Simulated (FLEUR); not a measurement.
# A series of single points on Cu

System: Cu (1 atom in the cell).
Method: Kohn-Sham DFT of a periodic cell, WC, all-electron, no spin polarisation (FLEUR MaX-R8.1 (later development tree)).

The 5 runs differ only in the geometry, by an even scaling of the cell at fixed fractional positions. The structure derives from an entry of the Crystallography Open Database.

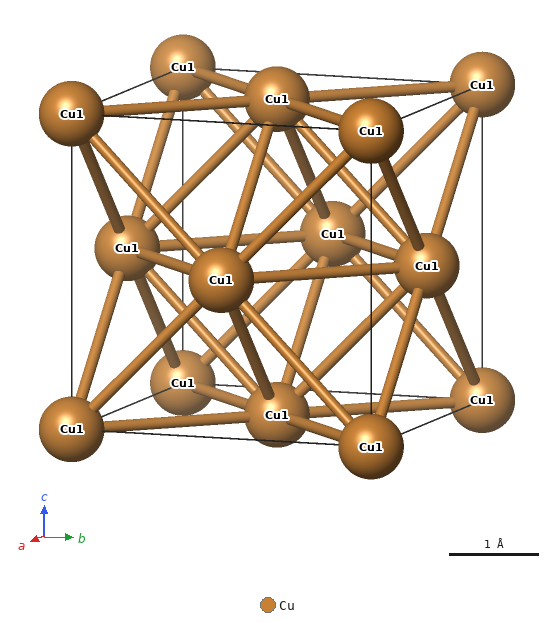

Figure 1. The structure of run 3 (ball-and-stick view of the cell 4 times as large as that of the calculation, set on its symmetry axes, seen slightly off an axis; atoms are numbered from 1 in the order of the input).

**Input of run 3**
```
<?xml version="1.0" encoding="UTF-8" standalone="no"?>
<fleurInput fleurInputVersion="0.39">
   <comment>
      Cu                                                                                                  
   </comment>
   <calculationSetup>
      <cutoffs Kmax="4.47" Gmax="13.9" GmaxXC="13.9" numbands="0"/>
      <scfLoop itmax="60" minDistance="0.00001" maxIterBroyd="15" imix="Anderson" alpha="0.05" precondParam="0.0" spinf="2.0" sdNocoIR="T"/>
      <coreElectrons ctail="T" frcor="F" kcrel="0" coretail_lmax="0"/>
      <xcFunctional name="wc" relativisticCorrections="F"/>
      <magnetism jspins="1"/>
      <soc l_soc="F" theta="0.0" phi="0.0" spav="F"/>
      <expertModes spex="0" secvar="F"/>
      <geometryOptimization l_f="F" forcealpha="1.0" forcemix="BFGS" epsdisp="0.00001" epsforce="0.00001"/>
      <ldaU l_linMix="F" mixParam="0.05" spinf="1.0"/>
   </calculationSetup>
   <cell>
      <bzIntegration valenceElectrons="19.0" mode="hist" fermiSmearingEnergy="0.00183747">
         <kPointListSelection listName="default-1"/>
         <!-- k-points included here -->
         <xi:include xmlns:xi="http://www.w3.org/2001/XInclude" href="kpts.xml"> </xi:include>
      </bzIntegration>
      <!-- symmetry operations included here -->
      <xi:include xmlns:xi="http://www.w3.org/2001/XInclude" href="sym.xml"> </xi:include>
      <bulkLattice scale="1.0000000000">
         <bravaisMatrix>
            <row-1>    0.0000000000000000     3.4156799702145002     3.4156799702145002</row-1>
            <row-2>    3.4156799702145002     0.0000000000000000     3.4156799702145002</row-2>
            <row-3>    3.4156799702145002     3.4156799702145002     0.0000000000000000</row-3>
         </bravaisMatrix>
      </bulkLattice>
   </cell>
   <atomSpecies>
      <species name="Copper (Cu)" element="Cu" atomicNumber="29">
         <mtSphere radius="2.19" gridPoints="741" logIncrement="0.017"/>
         <atomicCutoffs lmax="9" lnonsphr="7"/>
         <electronConfig flipSpins="F">
            <coreConfig>(1s1/2) (2s1/2) (2p1/2) (2p3/2)</coreConfig>
            <valenceConfig>(3s1/2) (3p1/2) (3p3/2) (4s1/2) (3d3/2) (3d5/2)</valenceConfig>
            <stateOccupation state="(4s1/2)" spinUp="0.500000" spinDown="0.500000"/>
         </electronConfig>
         <energyParameters s="4" p="4" d="3" f="4"/>
         <lo type="SCLO" l="0" n="3" eDeriv="0"/>
         <lo type="SCLO" l="1" n="3" eDeriv="0"/>
         <lo type="SCLO" l="1" n="3" eDeriv="1"/>
         <lo type="SCLO" l="2" n="3" eDeriv="2"/>
         <lo type="SCLO" l="3" n="4" eDeriv="2"/>
      </species>
   </atomSpecies>
   <atomGroups>
      <atomGroup species="Copper (Cu)">
         <relPos label="                   1">.0000000000 .0000000000 .0000000000</relPos>
         <force calculate="T" relaxXYZ="TTT"/>
      </atomGroup>
   </atomGroups>
   <output dos="F" band="F" slice="F">
      <checks vchk="F" cdinf="F"/>
      <bandDOS minEnergy="-.5*Htr" maxEnergy="0.5*Htr" sigma="0.015" storeEVData="T"/>
      <vacuumDOS vacdos="F" integ="F" star="F" nstars="0" locx1="0.0" locy1="0.0" locx2="0.0" locy2="0.0" nstm="0" tworkf="0.0"/>
      <unfoldingBand unfoldBand="F" supercellX="1" supercellY="1" supercellZ="1"/>
      <plotting iplot="0" polar="F">
         <plot TwoD="T" vec1="  1.0  0.0  0.0" vec2="  0.0  1.0  0.0" vec3="  0.0  0.0  1.0" zero="  0.0  0.0  0.0" file="plot"/>
      </plotting>
      <chargeDensitySlicing numkpt="0" minEigenval="0.0" maxEigenval="0.0" nnne="0" pallst="F"/>
      <specialOutput eonly="F"/>
      <moessbauerParams electricFieldGradient="T" isomerShift="T" coreHyperfine="T" valenceHyperfine="T"/>
      <magneticCircularDichroism mcd="F" energyLo="-10.0" energyUp="0.0"/>
   </output>
  <!-- We include the file relax.xml here to enable relaxations (see documentation) -->
  <xi:include xmlns:xi="http://www.w3.org/2001/XInclude" href="relax.xml"> <xi:fallback/> </xi:include>
</fleurInput>
```

Command:
```bash
inpgen -f crystal.txt -profile fastHighL; fleur_MPI
```

Lattice vectors (Å) and fractional positions of run 3:
```
   0.000000    1.807500    1.807500
   1.807500    0.000000    1.807500
   1.807500    1.807500    0.000000
Cu  0.000000  0.000000  0.000000
```

Run 4 has the same physical settings and fractional positions; its lattice vectors (Å) are:
```
   0.000000    1.831286    1.831286
   1.831286    0.000000    1.831286
   1.831286    1.831286    0.000000
```

**Results, with one run withheld**

| run | volume per atom (Å³) | free energy per atom, from the lowest run given (meV) |
| --- | --- | --- |
| 1 | 11.102 | 3.16 |
| 2 | 11.338 | 0.00 |
| 3 | 11.810 | 8.75 |
| 4 | 12.283 | ? |
| 5 | 12.519 | 51.05 |

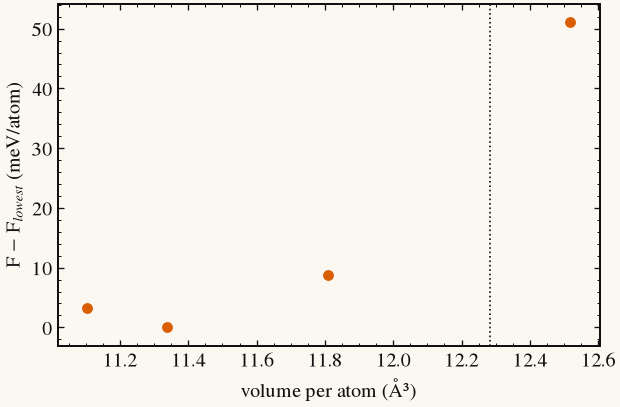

Figure 2. Free energy per atom of the runs given; the dotted line marks run 4.

Fit the runs given and predict run 4.

A quadratic polynomial in V^(−2/3) (the Birch–Murnaghan form), fitted to the 4 runs given, misses them by at most 0.13 meV per atom. With x = V^(−2/3) − 0.19435 Å⁻², it reads F = 4.3267 − 2352.1 x + 3.2845e+05 x² (meV per atom). At run 4 it gives 33.53 meV per atom, and the run itself gives 33.70. The fit has its minimum at 11.356 Å³ per atom, where V d²F/dV² gives 161 GPa: the bulk modulus at this level, since symmetry fixes the shape and the positions.

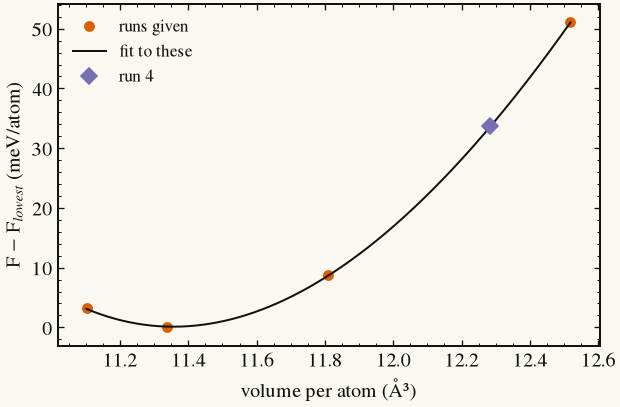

Figure 3. The fit and the withheld run.

**Output (run 4)**
```
Welcome to FLEUR        (www.flapw.de)
      MaX-Release 8.1          (www.max-centre.eu)

 ========== k-point set info ==========
 Selected k-point list: default-1
 k-point list type: mesh
 13 x 13 x 13
 Number of k points: 84

 ------------Calculation Setup---------------------------
 Number of MPI-tasks      :            1
 Number of PE/node        :            1
 Number of OMP-threads    :            1
 Most efficient MPI parallelization for:
           1           2           3           4           6           7          12          14          21          28          42          84
 Additional eigenvalue parallelization possible
 Number of basis functions:          172
 Approximate size of matrices (H+S) per k-point:         0.000 GB
 --------------------------------------------------------

 Iteration:     1   Distance:      37.39811436 me/bohr^3

 Iteration:     2   Distance:      27.20351386 me/bohr^3

 Iteration:     3   Distance:       7.55443416 me/bohr^3

 Iteration:     4   Distance:      10.93801957 me/bohr^3

 Iteration:     5   Distance:       1.22672417 me/bohr^3

 Iteration:     6   Distance:       4.13903294 me/bohr^3

 Iteration:     7   Distance:       0.45980619 me/bohr^3

 Iteration:     8   Distance:       0.67793205 me/bohr^3

 Iteration:     9   Distance:       0.00911128 me/bohr^3

 Iteration:    10   Distance:       0.01287619 me/bohr^3

 Iteration:    11   Distance:       0.00178470 me/bohr^3

 Iteration:    12   Distance:       0.00003967 me/bohr^3

 Iteration:    13   Distance:       0.00006835 me/bohr^3

 Iteration:    14   Distance:       0.00000046 me/bohr^3

 ********************************************************************
 Run finished successfully
 Stop message:
   all done
 ********************************************************************
```

Cost: 5 timed runs behind this (WC equation of state) took 9.1 to 12 s of wall time each (median 11 s), on one thread of Arm Neoverse V1. The hosts were shared, so the times are rough.
